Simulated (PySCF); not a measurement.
# M06-L/6-31G(d) (spherical functions) run of C2H3BrO (acetyl bromide)

What is the energy change on altering one bond length of C2H3BrO (acetyl bromide) at M06-L/6-31G* (spherical functions)? Input form: a Python script.

The results are computed with PySCF 2.14.0.

1 further run of the same task is left out (set aside as unsound or not needed).

**1. Starting point**

C2H3BrO has 7 atoms, charge 0, and is taken as a singlet. SMILES: `CC(=O)Br`. Geometry: relaxed at PBE0-D4/def2-TZVP.

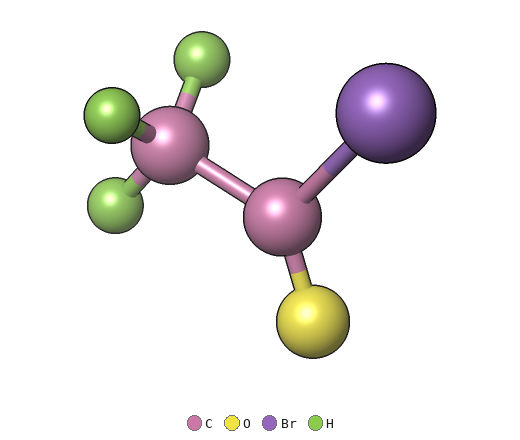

The structure, seen from a chosen angle (carbon pink, oxygen yellow, bromine purple, hydrogen green).

**2. A single-point energy at M06-L/6-31G(d) (spherical functions)**

The input, calc.py:

```python
from pyscf import gto, dft

mol = gto.M(
    atom='''
C        0.317220       0.588950       0.223620
C       -0.346220      -0.731400       0.032370
O       -0.609500      -1.539260       0.844740
Br      -0.791980      -1.052340      -1.866800
H        0.547050       0.728270       1.279450
H       -0.343270       1.379670      -0.135480
H        1.226720       0.626100      -0.377900
''',
    verbose=4,
    spin=0,
    max_memory=1860,
    basis='6-31g*',
)

mf = dft.RKS(mol)
mf.xc = 'm06-l'
mf.conv_tol = 1e-10
mf.grids.level = 5
mf.kernel()
if not mf.converged:
    mf = mf.newton().run(mf.mo_coeff, mf.mo_occ)

e_final = mf.e_tot
print(f'total energy: {e_final:.8f} hartree')
```

The run is started by

```
OMP_NUM_THREADS=1 python calc.py
```

Log:

```text
PySCF version 2.14.0

[INPUT] num. atoms = 7
[INPUT] num. electrons = 58
[INPUT] charge = 0
[INPUT] spin (= nelec alpha-beta = 2S) = 0
[INPUT] symmetry False subgroup None
[INPUT] Mole.unit = angstrom
[INPUT] Symbol           X                Y                Z      unit          X                Y                Z       unit  Magmom
[INPUT]  1 C      0.317220000000   0.588950000000   0.223620000000 AA    0.599458921235   1.112954201063   0.422580555975 Bohr   0.0
[INPUT]  2 C     -0.346220000000  -0.731400000000   0.032370000000 AA   -0.654260978847  -1.382145687507   0.061170434652 Bohr   0.0
[INPUT]  3 O     -0.609500000000  -1.539260000000   0.844740000000 AA   -1.151788072922  -2.908779834498   1.596327246465 Bohr   0.0
[INPUT]  4 Br    -0.791980000000  -1.052340000000  -1.866800000000 AA   -1.496625296133  -1.988634389925  -3.527740729338 Bohr   0.0
[INPUT]  5 H      0.547050000000   0.728270000000   1.279450000000 AA    1.033774676443   1.376230844737   2.417810090075 Bohr   0.0
[INPUT]  6 H     -0.343270000000   1.379670000000  -0.135480000000 AA   -0.648686286779   2.607198442279  -0.256020095356 Bohr   0.0
[INPUT]  7 H      1.226720000000   0.626100000000  -0.377900000000 AA    2.318164831526   1.183157526590  -0.714127502473 Bohr   0.0

nuclear repulsion = 229.004579666828
number of shells = 36
number of NR pGTOs = 188
number of NR cGTOs = 80
basis = 6-31g*
ecp = {}

******** <class 'pyscf.dft.rks.RKS'> ********
method = RKS
initial guess = minao
damping factor = 0
level_shift factor = 0
DIIS = <class 'pyscf.scf.diis.CDIIS'>
diis_start_cycle = 1
diis_space = 8
diis_damp = 0
SCF conv_tol = 1e-10
SCF conv_tol_grad = None
SCF max_cycles = 50
direct_scf = True
direct_scf_tol = 1e-13
XC library pyscf.dft.libxc version 7.0.0
    S. Lehtola, C. Steigemann, M. J.T. Oliveira, and M. A.L. Marques.,  SoftwareX 7, 1–5 (2018)
XC functionals = m06-l
    Y. Zhao and D. G. Truhlar.,  Theor. Chem. Acc. 120, 215 (2008)
radial grids:
    Treutler-Ahlrichs [JCP 102, 346 (1995); DOI:10.1063/1.469408] (M4) radial grids

becke partition: Becke, JCP 88, 2547 (1988); DOI:10.1063/1.454033
pruning grids: <function nwchem_prune>
grids dens level: 5
symmetrized grids: False
atomic radii adjust function: <function treutler_atomic_radii_adjust>
small_rho_cutoff = 0
Set gradient conv threshold to 1e-05
Initial guess from minao.
tot grids = 244296
init E= -2726.2526863594
  HOMO = -0.30180877337872  LUMO = -0.10171681002494  gap/eV = 5.44478
cycle= 1 E= -2726.85424860522  delta_E= -0.602  |g|= 0.772  |ddm|= 2.65
  HOMO = -0.152321823169705  LUMO = -0.0170169301023124  gap/eV = 3.68183
cycle= 2 E= -2725.83815847697  delta_E= 1.02  |g|= 2.27  |ddm|= 2.26
  HOMO = -0.228830085071574  LUMO = -0.0637306299405358  gap/eV = 4.49259
cycle= 3 E= -2726.95576824983  delta_E= -1.12  |g|= 0.24  |ddm|= 2.06
  HOMO = -0.254552556169307  LUMO = -0.0545856373040357  gap/eV = 5.44138
cycle= 4 E= -2726.96942066745  delta_E= -0.0137  |g|= 0.129  |ddm|= 0.48
  HOMO = -0.25920512978234  LUMO = -0.0701709235518884  gap/eV = 5.14388
cycle= 5 E= -2726.97340425096  delta_E= -0.00398  |g|= 0.04  |ddm|= 0.174
  HOMO = -0.256110070031229  LUMO = -0.0634479586895695  gap/eV = 5.24260
cycle= 6 E= -2726.97376922972  delta_E= -0.000365  |g|= 0.0129  |ddm|= 0.0545
  HOMO = -0.255527049737866  LUMO = -0.0642317519271884  gap/eV = 5.20541
cycle= 7 E= -2726.97382752376  delta_E= -5.83e-05  |g|= 0.00235  |ddm|= 0.0233
  HOMO = -0.255932011212582  LUMO = -0.0644664860127317  gap/eV = 5.21004
cycle= 8 E= -2726.97382897624  delta_E= -1.45e-06  |g|= 0.000612  |ddm|= 0.00379
  HOMO = -0.255916223488386  LUMO = -0.0644367025594086  gap/eV = 5.21042
cycle= 9 E= -2726.97382901941  delta_E= -4.32e-08  |g|= 6.22e-05  |ddm|= 0.00044
  HOMO = -0.255916519791456  LUMO = -0.0644409482753066  gap/eV = 5.21032
cycle= 10 E= -2726.97382902027  delta_E= -8.59e-10  |g|= 1.29e-05  |ddm|= 8.49e-05
  HOMO = -0.255915785825556  LUMO = -0.0644399528904662  gap/eV = 5.21032
cycle= 11 E= -2726.97382902031  delta_E= -3.55e-11  |g|= 2.71e-06  |ddm|= 1.82e-05
  HOMO = -0.255916298018956  LUMO = -0.0644399684370143  gap/eV = 5.21034
Extra cycle  E= -2726.97382902032  delta_E= -1.27e-11  |g|= 4.33e-06  |ddm|= 5.52e-06
converged SCF energy = -2726.97382902032
total energy: -2726.97382902 hartree
```

It took 34 s on 1 thread of Intel Xeon at 2.70GHz, shared host; peak memory 0.45 GiB.

**3. The distorted shape at the same level**

The input, input.py:

```python
from pyscf import gto, dft

system = gto.M(
    atom='''
C    0.515371   0.351729   0.331352
C   -0.148069  -0.968621   0.140102
O   -0.411349  -1.776481   0.952472
Br  -0.593829  -1.289561  -1.759068
H    0.745201   0.491049   1.387182
H   -0.343270   1.379670  -0.135480
H    1.424871   0.388879  -0.270168
''',
    basis='6-31g*',
    max_memory=1860,
    verbose=3,
    spin=0,
)

myscf = dft.RKS(system, xc='m06-l')
myscf.grids.level = 5
myscf.conv_tol = 1e-10
myscf.kernel()
if not myscf.converged:
    myscf = myscf.newton().run(myscf.mo_coeff, myscf.mo_occ)

e_tot = myscf.e_tot
print(f'total energy: {e_tot:.8f} hartree')
```

The run is started by

```
OMP_NUM_THREADS=1 python input.py
```

Log:

```text
converged SCF energy = -2726.93629734733
total energy: -2726.93629735 hartree
```

Wall time 43 s (1 thread of Intel Xeon at 2.70GHz, shared host); peak memory 0.45 GiB.

**4. Outcome**

Level: M06-L/6-31G* (spherical functions).

| quantity | value |
| --- | --- |
| first shape: total energy | -2726.97383 Eh |
| first shape: dipole moment | 2.77 D |
| first shape: HOMO energy | -6.96 eV |
| first shape: LUMO energy | -1.75 eV |
| first shape: HOMO–LUMO gap | 5.21 eV |
| distorted shape: total energy | -2726.93630 Eh |
| distorted shape: dipole moment | 2.73 D |
| distorted shape: HOMO energy | -6.96 eV |
| distorted shape: LUMO energy | -2.08 eV |
| distorted shape: HOMO–LUMO gap | 4.88 eV |
| energy change with the C1–H6 bond stretched from 1.091 to 1.418 Å | 1.021 eV |

What this shows: With the C1–H6 bond stretched from 1.091 to 1.418 Å the energy rises by 1.02 eV (99 kJ/mol). The first shape isn't relaxed at this level, so the change isn't measured from a minimum. Mulliken charges (first shape) run from -0.63 on C1 to +0.39 on C2; they depend strongly on the basis.
